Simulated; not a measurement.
## A series of single points on SiC

System: SiC (2 atoms in the cell).
Method: DFT PBEsol, scalar-relativistic, plane waves, PAW, PAW set soft_1, no spin polarisation.

The 6 runs differ only in the geometry, by an even scaling of the cell at fixed fractional positions. The structure derives from an entry of the Crystallography Open Database.

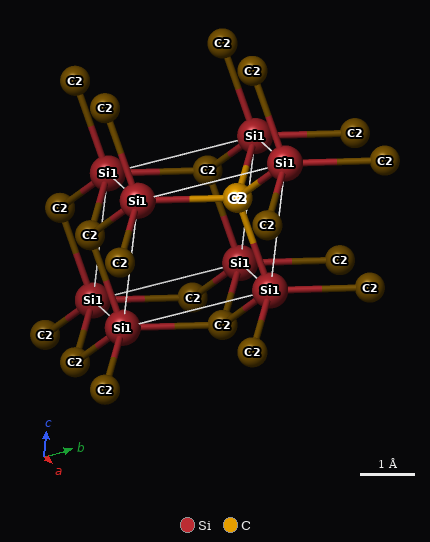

Figure 1. The structure of run 4 (ball-and-stick view of the cell of the calculation, seen slightly off an axis; neighbours outside the cell are drawn fainter; atoms are numbered from 1 in the order of the input).

**Input of run 4**
```yaml
crystal:
  lattice:
    - [0.0, 2.17839457, 2.17839457]
    - [2.17839457, 0.0, 2.17839457]
    - [2.17839457, 2.17839457, 0.0]
  atoms:
    - { symbol: Si, position: [0.0011779299, -0.0011779299, 0.0011779299] }
    - { symbol: C, position: [0.747245678, 0.752754322, 0.747245678] }
basis:
  ecutwfc: 520.0
kpoints:
  mp_grid: { grid: [10, 10, 10] }
hamiltonian:
  xc: pbesol
  pseudopotentials: { kind: paw, paw: { folder: soft_1 } }
scf:
  occupations: { method: gaussian, width: 0.05 }
output:
  forces: true
  stress: true
  eigenvalues: true
```

Command:
```bash
dft run input.yaml --threads 1 --pin off --max-ram 2048MiB --backend cpu --events-out ev --progress --plain --runs-dir out
```

Run 2 differs from it as follows:
```diff
-    - [0.0, 2.17839457, 2.17839457]
-    - [2.17839457, 0.0, 2.17839457]
-    - [2.17839457, 2.17839457, 0.0]
+    - [0.0, 2.1420153807, 2.1420153807]
+    - [2.1420153807, 0.0, 2.1420153807]
+    - [2.1420153807, 2.1420153807, 0.0]
```

**Results, with one run withheld**

```csv
run,volume per atom (Å³),"free energy per atom, from the lowest run given (meV)",pressure (GPa),gap on the mesh (eV)
1,9.581,43.55,19.58,1.09
2,9.828,?,?,?
3,10.082,4.62,5.87,1.14
4,10.337,0.00,0.04,1.16
5,10.864,17.01,−9.97,1.20
6,11.132,37.31,−14.19,1.22
```

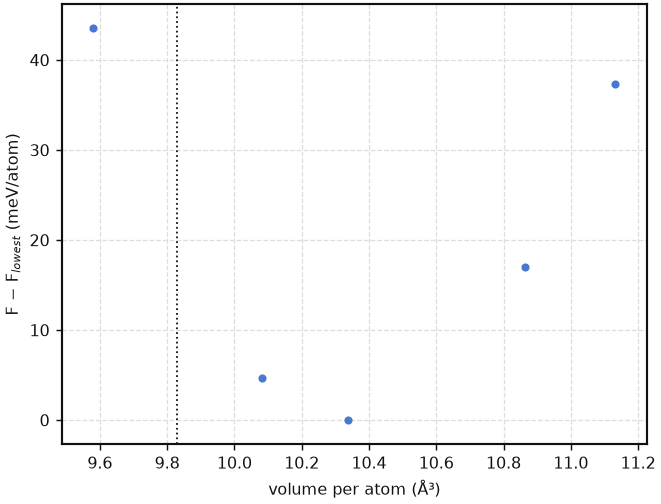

Figure 2. Free energy per atom of the runs given; the dotted line marks run 2.

Fit the runs given and predict run 2.

A cubic polynomial in V^(−2/3) (the Birch–Murnaghan form), fitted to the 5 runs given, misses them by under 0.01 meV per atom. With x = V^(−2/3) − 0.21023 Å⁻², it reads F = 0.082391 − 343.73 x + 3.6292e+05 x² − 1.1624e+05 x³ (meV per atom). At run 2 it gives 19.00 meV per atom, and the run itself gives 19.01. The slope of the fit gives a pressure −dF/dV of 12.41 GPa there, and the run prints 12.42 GPa. The fit has its minimum at 10.339 Å³ per atom, where V d²F/dV² gives 222 GPa. Cell shape and fractional positions are held, so this is the stiffness under even scaling; the relaxed bulk modulus wasn't computed. The gap on the mesh goes, without turning, from 1.09 eV in run 1 to 1.22 eV in run 6; run 2 has 1.12 eV. These are gaps of this functional on this mesh, which can miss the band edges; they aren't the measured gap.

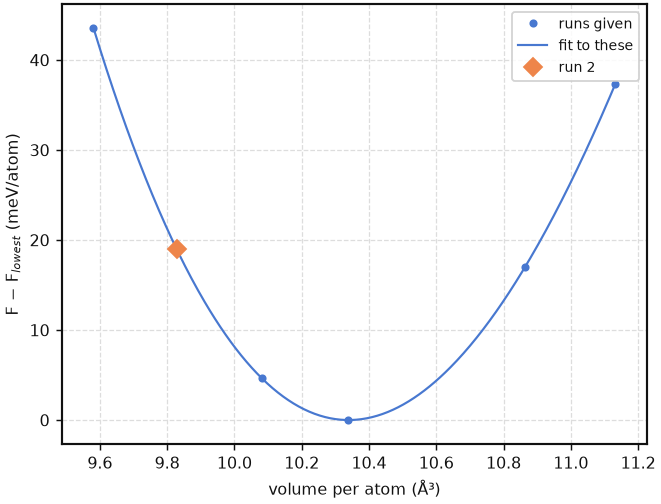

Figure 3. The fit and the withheld run.

**Output, shortened to warnings, some set-up lines, iterations and results (run 2)**
```
Warning: [file] the record states the generating functional pbe (its physics header spells it `PBE`), which answers neither for hamiltonian.xc's functional nor for the pbesol family's — results may be inconsistent (PPs are generated against a specific XC)
Warning: [file] the record states the generating functional pbe (its physics header spells it `PBE`), which answers neither for hamiltonian.xc's functional nor for the pbesol family's — results may be inconsistent (PPs are generated against a specific XC)
Basis set: ecut = 520 eV, 531 PW (Γ), exchange–correlation on 48×48×48 points (8 copies of the dense FFT grid, shifted against one another)
Symmetry: 4 space group operations
k-points: 171 of 1000 (time reversal used)
Initial density: superposition of atomic densities (chi_scale 0.1, normalization cell, long waves kept (reshape's long-wave potential 0.00 eV rms))
[...]
SCF iter   1: F=—  HF=-870.244597 eV  |F-HF|=—  |Δ(HF+E_count)|=         —  Δρ=1.44e-1  dr2=4.82e0  ethr=3.10e-3  ⟨swp⟩=6.2  Hψ=11655  notcnv=0
SCF iter   2: F=—  HF=-868.745322 eV  |F-HF|=—  |Δ(HF+E_count)|=    1.50e0  Δρ=4.77e-2  dr2=2.60e-1  ethr=3.10e-3  ⟨swp⟩=3.1  Hψ=4729  notcnv=0
SCF iter   3: F=—  HF=-868.676094 eV  |F-HF|=—  |Δ(HF+E_count)|=   6.92e-2  Δρ=1.90e-2  dr2=3.55e-2  ethr=3.10e-3  ⟨swp⟩=2.7  Hψ=2911  notcnv=0
SCF iter   4: F=—  HF=-868.670244 eV  |F-HF|=—  |Δ(HF+E_count)|=   5.85e-3  Δρ=1.64e-3  dr2=2.82e-4  ethr=4.43e-4  ⟨swp⟩=2.0  Hψ=2049  notcnv=0
SCF iter   5: F=—  HF=-868.670315 eV  |F-HF|=—  |Δ(HF+E_count)|=   7.06e-5  Δρ=1.60e-4  dr2=1.65e-6  ethr=3.53e-6  ⟨swp⟩=2.2  Hψ=2065  notcnv=0
SCF iter   6: F=—  HF=-868.670320 eV  |F-HF|=—  |Δ(HF+E_count)|=   4.97e-6  Δρ=3.54e-5  dr2=1.11e-7  ethr=1.25e-9  ⟨swp⟩=7.0  Hψ=8114  notcnv=0
SCF iter   7: F=-868.670320 eV  HF=-868.670320 eV  |F-HF|=1.91e-10  |Δ(HF+E_count)|=   3.15e-8  Δρ=4.00e-6  dr2=1.24e-9  ethr=1.25e-9  ⟨swp⟩=4.0  Hψ=4045  notcnv=0
SCF 1 converged in 7 iterations: F = -868.670320 eV  dr2 = 1.24e-9
SCF converged after 7 iterations
Free energy (F): -868.670320 eV
Harris-Foulkes:  -868.670320 eV  (|F-HF|=1.91e-10)
Internal energy: -868.670320 eV  (E = F + TS)
E sigma→0 (E₀):  -868.670320 eV
Fermi energy:    10.716416 eV
--- Per-component energies (eV) ---
  E_band       = 32.246435
  E_kinetic    = 135.689055
  E_local      = -91.637399  (includes V_loc(G=0)·N_el)
  E_nonlocal   = 45.984496
  E_hartree    = 30.812113
  E_xc         = -105.734051
  E_vxc        = -109.692289  (∫ρ·V_xc dr)
  E_paw        = -594.143237  (= ΣΔE_a)
  E_vpaw       = -9.721583  (= ΣTr[D̂ρ^β])
  E_aug_tail   = 0.000012  (compensation charges beyond the density's cutoff)
  E_ewald      = -289.693969
  E_core_change = 0.052661  (= ΣΔE_core)
  E_smearing   = -0.000000  (= −TS)
  E_closure    = 0.000000  (closes the sum)
  Σ components = -868.670320   (vs F -868.670320, Δ=0.00e0)
--- Forces (eV/Å), atoms counted from 1 ---
  atom   1  Si    -0.00000000    -0.36143307     0.00000000
  atom   2  C      0.00000000     0.36144820    -0.00000000
  max |Σ_I F_I| component: 1.51e-5 eV/Å
--- Stress (GPa, compression-positive) ---
       12.440571       0.000000      -1.561906
        0.000000      12.371918       0.000000
       -1.561906       0.000000      12.440571
  P = ⅓ Tr σ = 12.4177 GPa (124.177 kbar)
```

The program warns: the PAW datasets were made with another functional.

Cost: 6 timed runs behind this (PBEsol single point; inputs of 2 atoms) took 3.3 to 3.6 s of wall time each (median 3.4 s), on one thread of Arm Neoverse V2. The hosts were shared, and the program was a development build.
